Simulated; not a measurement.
# Charge state +2 of V_S in MgSc2S4 (Fd-3m)

How does the lattice of MgSc2S4 (Fd-3m) respond to V_S at charge +2, and which states lie at the filling edge? The model is a cell of 56 host atoms with 1 S taken out.

Program: an electronic-structure code. Level of theory: plane-wave PAW DFT, PBEsol; relaxation and single points of a defect supercell at fixed charge in a uniform background. Results are calculated unless marked as measured.

**1. Set-up**

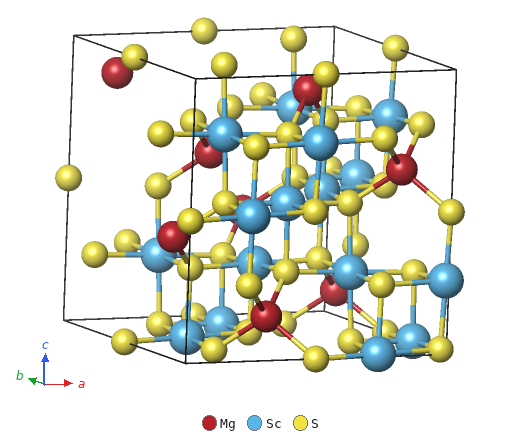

The starting structure, seen slightly off an axis (magnesium red, scandium blue, sulfur yellow). Bonds to atoms that aren't drawn are left out. Some periodic images of atoms are drawn too.

The cell holds 55 atoms: 8 Mg, 16 Sc and 31 S. Its edges and angles: a = 10.581 Å, b = 10.581 Å, c = 10.581 Å, α = 90.0°, β = 90.0°, γ = 90.0°. It derives from MgSc2S4 (space group Fd-3m). Nearest the centre at fractional (0.383, 0.617, 0.617): Mg6 at 2.44 Å, Sc12 at 2.56 Å, Sc13 at 2.56 Å, Sc18 at 2.56 Å, S54 at 3.50 Å, S39 at 3.50 Å, S40 at 3.50 Å, S47 at 3.74 Å. The cell carries charge +2.

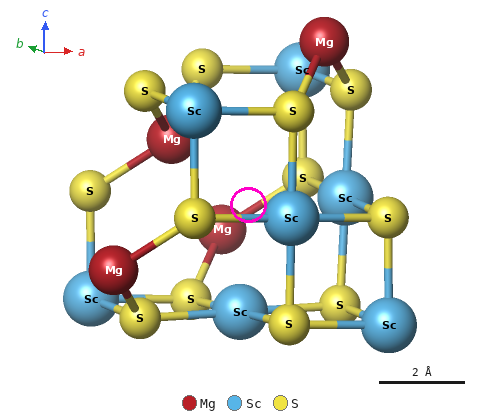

The atoms within 5 Å of the centre. A ring marks the centre wherever it is empty.

The host's dielectric constants go in as inputs: 6.61 for the electrons alone, 15.67 with the ions, from a response run on this crystal (DFPT, PBEsol) at that run's own cell.

The cell's shortest repeat is 10.6 Å.

**2. Relaxing the atoms, PBEsol**

Random displacements of about 0.05 Å break the site symmetry at the start, so that the relaxation can reach a distorted minimum if there is one. Forces are taken at one point at (¼, ¼, ¼). The cell holds 2 electrons fewer than the neutral one, with a uniform background that keeps it neutral on the whole.

qp2.relax/input.yaml reads:

```yaml
crystal:
  lattice:
    - [10.58071308, 0.0, 0.0]
    - [0.0, 10.58071308, 0.0]
    - [0.0, 0.0, 10.58071308]
  atoms:
    - { symbol: Mg, position: [0.0, 0.0, 0.0] }
    - { symbol: Mg, position: [0.0, 0.5, 0.5] }
    - { symbol: Mg, position: [0.5, 0.0, 0.5] }
    - { symbol: Mg, position: [0.5, 0.5, 0.0] }
    - { symbol: Mg, position: [0.25, 0.25, 0.25] }
    - { symbol: Mg, position: [0.25, 0.75, 0.75] }
    - { symbol: Mg, position: [0.75, 0.25, 0.75] }
    - { symbol: Mg, position: [0.75, 0.75, 0.25] }
    - { symbol: Sc, position: [0.125, 0.125, 0.625] }
    - { symbol: Sc, position: [0.125, 0.625, 0.125] }
    - { symbol: Sc, position: [0.625, 0.125, 0.125] }
    - { symbol: Sc, position: [0.625, 0.625, 0.625] }
    - { symbol: Sc, position: [0.375, 0.375, 0.625] }
    - { symbol: Sc, position: [0.375, 0.875, 0.125] }
    - { symbol: Sc, position: [0.875, 0.375, 0.125] }
    - { symbol: Sc, position: [0.875, 0.875, 0.625] }
    - { symbol: Sc, position: [0.375, 0.125, 0.875] }
    - { symbol: Sc, position: [0.375, 0.625, 0.375] }
    - { symbol: Sc, position: [0.875, 0.125, 0.375] }
    - { symbol: Sc, position: [0.875, 0.625, 0.875] }
    - { symbol: Sc, position: [0.125, 0.375, 0.875] }
    - { symbol: Sc, position: [0.125, 0.875, 0.375] }
    - { symbol: Sc, position: [0.625, 0.375, 0.375] }
    - { symbol: Sc, position: [0.625, 0.875, 0.875] }
    - { symbol: S, position: [0.38308278, 0.11691722, 0.11691722] }
    - { symbol: S, position: [0.88308278, 0.11691722, 0.61691722] }
    - { symbol: S, position: [0.88308278, 0.61691722, 0.11691722] }
    - { symbol: S, position: [0.36691722, 0.36691722, 0.86691722] }
    - { symbol: S, position: [0.36691722, 0.86691722, 0.36691722] }
    - { symbol: S, position: [0.86691722, 0.36691722, 0.36691722] }
    - { symbol: S, position: [0.86691722, 0.86691722, 0.86691722] }
    - { symbol: S, position: [0.36691722, 0.13308278, 0.63308278] }
    - { symbol: S, position: [0.36691722, 0.63308278, 0.13308278] }
    - { symbol: S, position: [0.86691722, 0.13308278, 0.13308278] }
    - { symbol: S, position: [0.86691722, 0.63308278, 0.63308278] }
    - { symbol: S, position: [0.11691722, 0.11691722, 0.38308278] }
    - { symbol: S, position: [0.11691722, 0.61691722, 0.88308278] }
    - { symbol: S, position: [0.61691722, 0.11691722, 0.88308278] }
    - { symbol: S, position: [0.61691722, 0.61691722, 0.38308278] }
    - { symbol: S, position: [0.38308278, 0.38308278, 0.38308278] }
    - { symbol: S, position: [0.38308278, 0.88308278, 0.88308278] }
    - { symbol: S, position: [0.88308278, 0.38308278, 0.88308278] }
    - { symbol: S, position: [0.88308278, 0.88308278, 0.38308278] }
    - { symbol: S, position: [0.13308278, 0.36691722, 0.63308278] }
    - { symbol: S, position: [0.13308278, 0.86691722, 0.13308278] }
    - { symbol: S, position: [0.63308278, 0.36691722, 0.13308278] }
    - { symbol: S, position: [0.63308278, 0.86691722, 0.63308278] }
    - { symbol: S, position: [0.13308278, 0.13308278, 0.86691722] }
    - { symbol: S, position: [0.13308278, 0.63308278, 0.36691722] }
    - { symbol: S, position: [0.63308278, 0.13308278, 0.36691722] }
    - { symbol: S, position: [0.63308278, 0.63308278, 0.86691722] }
    - { symbol: S, position: [0.11691722, 0.38308278, 0.11691722] }
    - { symbol: S, position: [0.11691722, 0.88308278, 0.61691722] }
    - { symbol: S, position: [0.61691722, 0.38308278, 0.61691722] }
    - { symbol: S, position: [0.61691722, 0.88308278, 0.11691722] }
  host:
    repeats: [1, 1, 1]
    atoms:
      - { symbol: Mg, position: [0.0, 0.0, 0.0] }
      - { symbol: Mg, position: [0.0, 0.5, 0.5] }
      # ... 54 more atoms of the perfect host
total_charge: 2
basis:
  ecutwfc: 420
  xc_grid: 2
hamiltonian:
  xc: pbesol
kpoints:
  mp_grid: { grid: [1, 1, 1], shift: [0.25, 0.25, 0.25] }
scf:
  occupations: { method: fixed }
  max_iter: 60
output:
  forces: true
  charged_corrections:
    epsilon: 6.61
    static_epsilon: 15.67
    defect_position: [0.383083, 0.616917, 0.616917]
relax:
  f_tol: 0.02
  max_steps: 80
  random_displacement: { amplitude: 0.05, seed: 6362 }
checkpoint:
  write: "../qp2.relax.run"
  compress: false
  write_wavefunctions: true
  write_every: 100000
```

Run with:

```console
$ dft run input.yaml --threads 4 --pin off --max-ram 7536MiB --backend cpu --events-out ev --progress --plain --runs-dir out
```

Numbers of over 12 decimals in the logs are rounded to 6 here.

The log of the run:

```text
[... repeated set-up lines and file paths are left out, and long positions are rounded to six places ...]
Engine: dft, aarch64-unknown-linux-gnu
Pseudopotentials: kind: paw
Pseudopotential: Mg, paw, valence charge 10, recommended cutoff 420 eV (normal), Mg.paw
Pseudopotential: Sc, paw, valence charge 11, recommended cutoff 420 eV (normal), Sc.paw
Pseudopotential: S, paw, valence charge 6, recommended cutoff 420 eV (normal), S.paw
Functional definition: PBEsol
  exchange = pbesol_x
  correlation = pbesol_c
Crystal: 55 atoms, lattice volume = 1184.527 Å³
Basis set: ecut = 420 eV, 23031 PW (Γ), exchange–correlation on 144×144×144 points (8 copies of the dense FFT grid, shifted against one another)
Bands: 275, of which v1, the nominal top of the filled ones, is band 220 counted from 1 (219 counted from 0)
Symmetry: 1 space group operations
k-points: 1
Non-local potential: Mg, projectors of the file, l = 0: 3, l = 1: 2, l = 2: 1
Non-local potential: Sc, projectors of the file, l = 0: 3, l = 1: 2, l = 2: 3, l = 3: 1
Non-local potential: S, projectors of the file, l = 0: 2, l = 1: 2, l = 2: 2
PAW form: soft (Blöchl's): semilocal exchange-correlation on the pseudo side does not see the compensation charge
PAW frozen core: Mg, regenerated for the run's functional, and the local potential with it (the file was generated under x = pbe(κ = 0.804, μ = 0.219515), c = pbe(β = 0.066725))
PAW frozen core: Sc, regenerated for the run's functional, and the local potential with it (the file was generated under x = pbe(κ = 0.804, μ = 0.219515), c = pbe(β = 0.066725))
PAW frozen core: S, regenerated for the run's functional, and the local potential with it (the file was generated under x = pbe(κ = 0.804, μ = 0.219515), c = pbe(β = 0.066725))
PAW one-centre angular grid: Mg, 110 points (default); XC on 64 Gauss nodes
PAW one-centre angular grid: Sc, 590 points (default); XC on 64 Gauss nodes
PAW one-centre angular grid: S, 110 points (default); XC on 64 Gauss nodes
Initial density: superposition of atomic densities (neutral atoms scaled as one to the charged cell's electrons: chi_scale 0, normalization atom), corrected by the library's trained network
Initial wavefunctions: pseudopotential atomic-orbital guess
Functional: x = pbesol(κ = 0.804, μ = 0.123457), c = pbesol(β = 0.046)
SCF iter   1: F=—  HF=-76621.776870 eV  |F-HF|=—  |Δ(HF+E_count)|=         —  Δρ=1.02e-2  dr2=3.81e0  ethr=1.77e-3  ⟨swp⟩=5.0  Hψ=858  notcnv=0  defer=51
preconditioner: auto → Resta (q_TF=auto, 2.313 Å⁻¹)  ε∞=6.5  [insulator: Δε(μ)=1.202 eV  Ē_g=7.245 eV  n_scr=250 (ndim 8)  ℏωp=17.0 eV  f_vac=0.021  ε∞_Penn≈6.5]
SCF iter   2: F=—  HF=-76621.055249 eV  |F-HF|=—  |Δ(HF+E_count)|=   7.22e-1  Δρ=4.05e-3  dr2=7.98e-1  ethr=8.65e-4  ⟨swp⟩=3.0  Hψ=332  notcnv=0  defer=53
SCF iter   3: F=—  HF=-76620.895966 eV  |F-HF|=—  |Δ(HF+E_count)|=   1.59e-1  Δρ=2.19e-3  dr2=2.44e-1  ethr=1.81e-4  ⟨swp⟩=4.0  Hψ=229  notcnv=0  defer=53
SCF iter   4: F=—  HF=-76620.840377 eV  |F-HF|=—  |Δ(HF+E_count)|=   5.56e-2  Δρ=6.76e-4  dr2=1.10e-2  ethr=5.54e-5  ⟨swp⟩=4.0  Hψ=425  notcnv=0  defer=53
SCF iter   5: F=—  HF=-76620.841165 eV  |F-HF|=—  |Δ(HF+E_count)|=   7.88e-4  Δρ=3.85e-4  dr2=3.91e-3  ethr=2.51e-6  ⟨swp⟩=2.0  Hψ=508  notcnv=0  defer=53
SCF iter   6: F=—  HF=-76620.841700 eV  |F-HF|=—  |Δ(HF+E_count)|=   5.35e-4  Δρ=1.64e-4  dr2=9.25e-4  ethr=8.88e-7  ⟨swp⟩=3.0  Hψ=439  notcnv=0  defer=53
SCF iter   7: F=—  HF=-76620.841705 eV  |F-HF|=—  |Δ(HF+E_count)|=   4.79e-6  Δρ=4.77e-5  dr2=5.46e-5  ethr=2.10e-7  ⟨swp⟩=2.0  Hψ=398  notcnv=0  defer=53
SCF iter   8: F=-76620.841722 eV  HF=-76620.841726 eV  |F-HF|=4.27e-6  |Δ(HF+E_count)|=   2.16e-5  Δρ=2.10e-5  dr2=9.88e-6  ethr=2.27e-9  ⟨swp⟩=4.0  Hψ=891  notcnv=0
SCF 1 converged in 8 iterations: F = -76620.841722 eV  dr2 = 9.88e-6
  greatest PAW one-centre occupation: 1.000 electrons in one spin orbital (limit 2), on the Mg atom at site 6 (counted from 0), in its partial waves of l = 0
relax step   1: F+E_penalty+E_count = -76620.84172186 eV  Δ(F+E_penalty+E_count) = +0.000e0 eV  max|allowed force component| = 2.415e0 eV/Å  Δτ_max = 0.0000 Å  (8 SCF iters, dr2 threshold 1.00e-5 eV, accepted)
[... the SCF cycles and remarks between the steps are left out from here to the last step ...]
relax step   2: F+E_penalty+E_count = -76622.39479758 eV  Δ(F+E_penalty+E_count) = -1.553e0 eV  max|allowed force component| = 7.047e-1 eV/Å  Δτ_max = 0.1949 Å  (6 SCF iters, dr2 threshold 1.00e-4 eV, accepted)
relax step   3: F+E_penalty+E_count = -76622.91083576 eV  Δ(F+E_penalty+E_count) = -5.160e-1 eV  max|allowed force component| = 3.425e-1 eV/Å  Δτ_max = 0.1950 Å  (7 SCF iters, dr2 threshold 3.10e-5 eV, accepted)
relax step   4: F+E_penalty+E_count = -76623.06941341 eV  Δ(F+E_penalty+E_count) = -1.586e-1 eV  max|allowed force component| = 2.047e-1 eV/Å  Δτ_max = 0.1950 Å  (8 SCF iters, dr2 threshold 9.99e-6 eV, accepted)
relax step   5: F+E_penalty+E_count = -76623.13724002 eV  Δ(F+E_penalty+E_count) = -6.783e-2 eV  max|allowed force component| = 1.447e-1 eV/Å  Δτ_max = 0.1950 Å  (7 SCF iters, dr2 threshold 9.90e-6 eV, accepted)
relax step   6: F+E_penalty+E_count = -76623.18911119 eV  Δ(F+E_penalty+E_count) = -5.187e-2 eV  max|allowed force component| = 1.190e-1 eV/Å  Δτ_max = 0.1930 Å  (7 SCF iters, dr2 threshold 7.48e-6 eV, accepted)
relax step   7: F+E_penalty+E_count = -76623.24240639 eV  Δ(F+E_penalty+E_count) = -5.330e-2 eV  max|allowed force component| = 1.281e-1 eV/Å  Δτ_max = 0.1951 Å  (7 SCF iters, dr2 threshold 7.07e-6 eV, accepted)
relax step   8: F+E_penalty+E_count = -76623.29438145 eV  Δ(F+E_penalty+E_count) = -5.198e-2 eV  max|allowed force component| = 1.152e-1 eV/Å  Δτ_max = 0.1951 Å  (7 SCF iters, dr2 threshold 1.11e-5 eV, accepted)
relax step   9: F+E_penalty+E_count = -76623.33946606 eV  Δ(F+E_penalty+E_count) = -4.508e-2 eV  max|allowed force component| = 8.867e-2 eV/Å  Δτ_max = 0.1913 Å  (6 SCF iters, dr2 threshold 1.08e-5 eV, accepted)
relax step  10: F+E_penalty+E_count = -76623.35657920 eV  Δ(F+E_penalty+E_count) = -1.711e-2 eV  max|allowed force component| = 5.663e-2 eV/Å  Δτ_max = 0.1202 Å  (6 SCF iters, dr2 threshold 4.66e-6 eV, accepted)
relax step  11: F+E_penalty+E_count = -76623.35279615 eV  Δ(F+E_penalty+E_count) = +3.783e-3 eV  max|allowed force component| = 7.936e-2 eV/Å  Δτ_max = 0.1407 Å  (7 SCF iters, dr2 threshold 1.31e-6 eV, rejected (line search))
relax step  12: F+E_penalty+E_count = -76623.36134271 eV  Δ(F+E_penalty+E_count) = -4.764e-3 eV  max|allowed force component| = 2.179e-2 eV/Å  Δτ_max = 0.0690 Å  (8 SCF iters, accepted)
relax step  13: F+E_penalty+E_count = -76623.36084269 eV  Δ(F+E_penalty+E_count) = +5.000e-4 eV  max|allowed force component| = 3.220e-2 eV/Å  Δτ_max = 0.0151 Å  (6 SCF iters, rejected (line search))
SCF iter   1: F=—  HF=-76623.361215 eV  |F-HF|=—  |Δ(HF+E_count)|=         —  Δρ=3.81e-4  dr2=1.39e-3  ethr=2.81e-6  ⟨swp⟩=5.0  Hψ=556  notcnv=0  defer=53
SCF iter   2: F=—  HF=-76623.361009 eV  |F-HF|=—  |Δ(HF+E_count)|=   2.06e-4  Δρ=2.01e-4  dr2=3.30e-4  ethr=3.17e-7  ⟨swp⟩=2.0  Hψ=439  notcnv=0  defer=53
SCF iter   3: F=—  HF=-76623.360978 eV  |F-HF|=—  |Δ(HF+E_count)|=   3.16e-5  Δρ=3.40e-5  dr2=1.62e-5  ethr=7.50e-8  ⟨swp⟩=2.0  Hψ=439  notcnv=0  defer=49
SCF iter   4: F=—  HF=-76623.361725 eV  |F-HF|=—  |Δ(HF+E_count)|=   7.48e-4  Δρ=1.15e-5  dr2=2.51e-6  ethr=3.68e-9  ⟨swp⟩=2.0  Hψ=439  notcnv=0  defer=49
SCF iter   5: F=—  HF=-76623.361726 eV  |F-HF|=—  |Δ(HF+E_count)|=   7.61e-7  Δρ=3.66e-6  dr2=3.57e-7  ethr=5.70e-10  ⟨swp⟩=2.0  Hψ=401  notcnv=0  defer=49
SCF iter   6: F=-76623.361726 eV  HF=-76623.361726 eV  |F-HF|=1.78e-9  |Δ(HF+E_count)|=   1.93e-7  Δρ=1.68e-6  dr2=6.93e-8  ethr=2.27e-11  ⟨swp⟩=4.0  Hψ=888  notcnv=0
SCF 14 converged in 6 iterations: F = -76623.361726 eV  dr2 = 6.93e-8
relax step  14: F+E_penalty+E_count = -76623.36172629 eV  Δ(F+E_penalty+E_count) = -3.836e-4 eV  max|allowed force component| = 1.161e-2 eV/Å  Δτ_max = 0.0073 Å  (6 SCF iters, accepted)
NSCF: frozen V_eff on 1 k-points
the band table was solved once a step of the walk had ended and its energy, with any forces and stress, was formed, with the checks that follow a solve (1152 applications of the Hamiltonian). They found nothing against the state; [...]
SCF converged after 6 iterations
Free energy (F): -76623.361726 eV
Harris-Foulkes:  -76623.361726 eV  (|F-HF|=1.78e-9)
Internal energy: -76623.361726 eV  (E = F + TS)
E sigma→0 (E₀):  -76623.361726 eV
Fermi energy:    5.566679 eV
--- Per-component energies (eV) ---
  E_band       = -5910.971374
  E_kinetic    = 8110.547234
  E_local      = -34555.629991  (includes V_loc(G=0)·N_el)
  E_nonlocal   = 2942.819355
  E_hartree    = 12439.724925
  E_xc         = -4883.091020
  E_vxc        = -5089.730147  (∫ρ·V_xc dr)
  E_paw        = -35256.188003  (= ΣΔE_a)
  E_vpaw       = -2198.425372  (= ΣTr[D̂ρ^β])
  E_aug_tail   = 0.000194  (compensation charges beyond the density's cutoff)
  E_ewald      = -25426.000148
  E_core_change = 4.455727  (= ΣΔE_core)
  E_smearing   = -0.000000  (= −TS)
  E_closure    = -0.000000  (closes the sum)
  E_deformation_potential = 26.611695  (in the stress; not in F)
  Σ components = -76623.361726   (vs F -76623.361726, Δ=0.00e0)
--- Forces (eV/Å), atoms counted from 1 ---
  atom   1  Mg    -0.01161106     0.00636725     0.00901122
  atom   2  Mg    -0.00330000    -0.00027168    -0.00031028
  [... 3 atoms left out ...]
  atom   6  Mg     0.00329019    -0.00677855    -0.00452654
  [... 5 atoms left out ...]
  atom  12  Sc     0.00025585     0.00086544     0.00043236
  atom  13  Sc     0.00039412    -0.00008732    -0.00167670
  [... 4 atoms left out ...]
  atom  18  Sc     0.00043752    -0.00117381     0.00049991
  [... 9 atoms left out ...]
  atom  28  S     -0.00231059    -0.00029704    -0.00183358
  [... 10 atoms left out ...]
  atom  39  S     -0.00207204    -0.00190487     0.00134050
  atom  40  S      0.00217316     0.00220100     0.00216253
  [... 6 atoms left out ...]
  atom  47  S      0.00004325    -0.00115240     0.00248347
  [... 3 atoms left out ...]
  atom  51  S     -0.00012086     0.00237349    -0.00115757
  [... 2 atoms left out ...]
  atom  54  S     -0.00202742     0.00128372    -0.00202624
  [... 1 atom left out ...]
  max |Σ_I F_I| component: 1.27e-4 eV/Å
--- Charged-cell corrections in eV (Makov–Payne, q = +2.000 e, ε = 15.670) ---
  F (periodic)     = -76623.361726  (uncorrected; the corrections below are reported, never added to it)
  E_corr1          = +0.492836  (monopole, q²α_M/2εL)
  F Makov-Payne    = -76622.868890  (F + E_corr1; no measured alignment; for a localised charge, not one spread in a band: unchecked)
  no potential alignment in this run, which stands beside a crystal: run the host's input off dft write-host-input, and read the two finished runs by dft place-levels (neither reads a slab, a wire or a sheet, whose cell leaves a vacuum)
--- Band table (eV) ---
  k-point 0: bands = ["-69.0467", "-68.5942", "-68.5905", "-68.5905", [... 267 left out ...] "9.8299", "9.8355", "9.8926", "9.9047"]
--- Relaxed structure (14 steps of the walk, 12 accepted, 0 SCFs on fresh bases) ---
  F+E_penalty+E_count = -76623.36172629 eV   max|allowed force component| = 1.161e-2 eV/Å
  atoms:
    - { symbol: Mg, position: [-0.011658, 0.011759, 0.011969] }
    - { symbol: Mg, position: [0.010780, 0.495247, 0.495541] }
    [... 3 atoms left out ...]
    - { symbol: Mg, position: [0.159471, 0.840108, 0.840367] }
    [... 5 atoms left out ...]
    - { symbol: Sc, position: [0.658260, 0.625266, 0.625563] }
    - { symbol: Sc, position: [0.375066, 0.340443, 0.625355] }
    [... 4 atoms left out ...]
    - { symbol: Sc, position: [0.375066, 0.625049, 0.340720] }
    [... 9 atoms left out ...]
    - { symbol: S, position: [0.367137, 0.361076, 0.861673] }
    [... 10 atoms left out ...]
    - { symbol: S, position: [0.609486, 0.620994, 0.391080] }
    - { symbol: S, position: [0.379184, 0.391228, 0.391527] }
    [... 6 atoms left out ...]
    - { symbol: S, position: [0.639056, 0.861883, 0.633182] }
    [... 3 atoms left out ...]
    - { symbol: S, position: [0.639053, 0.632889, 0.862178] }
    [... 2 atoms left out ...]
    - { symbol: S, position: [0.609487, 0.390785, 0.621297] }
    [... 1 atom left out ...]
```

Wall time 2.5 min (4 threads of Arm Neoverse V2, shared host); peak memory 2 GiB; 9.5 min of CPU time.

Step by step:

```csv
step,energy less that of the first step (eV),largest force component (eV/Å)
1,0.0000,2.4149
2,-1.5531,0.7047
3,-2.0691,0.3425
4,-2.2277,0.2047
5,-2.2955,0.1447
6,-2.3474,0.1190
7,-2.4007,0.1281
8,-2.4527,0.1152
9,-2.4977,0.0887
10,-2.5149,0.0566
11,-2.5111,0.0794
12,-2.5196,0.0218
13,-2.5191,0.0322
14,-2.5200,0.0116
```

Relaxation steps 11, 13 were tried and not accepted.

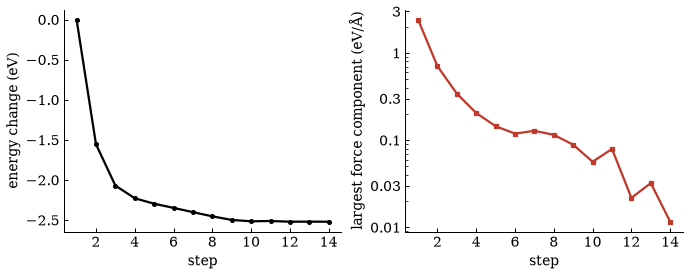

Energy and largest force along the relaxation.

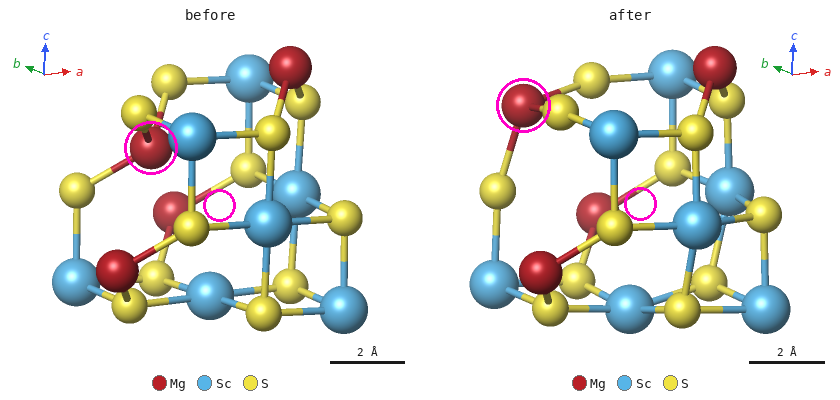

Before and after: the atoms that start within 5 Å of the centre. Mg6, which moves most, is ringed if it is among them. A ring with no atom in it marks the empty centre.

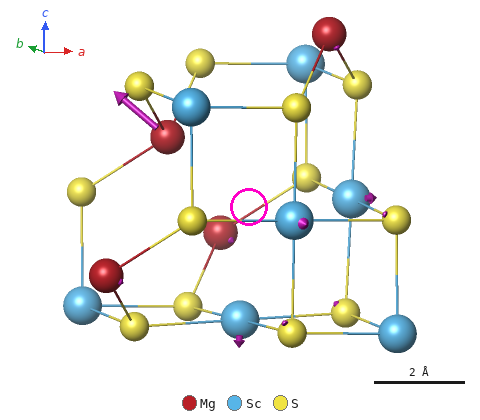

Displacements in the relaxation from the typed sites near the centre, scaled, the mean shift taken out; the longest in the cell stands for 1.65 Å. A ring marks the centre wherever it is empty.

The atoms that moved most (Å, from the sites as typed, ahead of the random displacement, the mean shift of all atoms taken out):

```csv
atom,dx,dy,dz,length
Mg6,-0.957,0.953,0.953,1.653
Sc18,0.001,0.000,-0.366,0.366
Sc13,0.001,-0.366,0.000,0.366
Sc12,0.352,0.002,0.002,0.352
Mg1,-0.123,0.124,0.123,0.213
S33,-0.001,0.004,-0.207,0.207
S32,-0.001,-0.207,0.004,0.207
S35,0.196,0.002,0.002,0.196
```

The largest force component ends at 0.0116 eV/Å, within the tolerance of 0.02 eV/Å. The energy fell by 2.52 eV, counted from the randomly displaced start.

The atoms nearest to the centre after the run:

```csv
atom,distance (Å)
Sc12,2.914
Sc18,2.925
Sc13,2.928
S40,3.375
S39,3.384
S54,3.386
S29,3.746
S28,3.750
S49,3.751
S47,3.753
S44,3.754
S51,3.755
```

[end of part 1 of 2]

[Logs are printed without paths, hosts, clocks, repeated set-up lines and the standing remarks that a program may print on its own settings, such as how far it seeks lower states.]

[Hosts, paths, dates, database ids (printed as entryN), source tags and the programs' standing remarks are cut or masked in the printed files.]

[A defect's name tells the site on which it was built; relaxed atoms can leave that site.]

[For some hosts the program warned that the k-mesh of the response run may be too coarse for force constants and the static dielectric constant; such warnings are not shown here.]
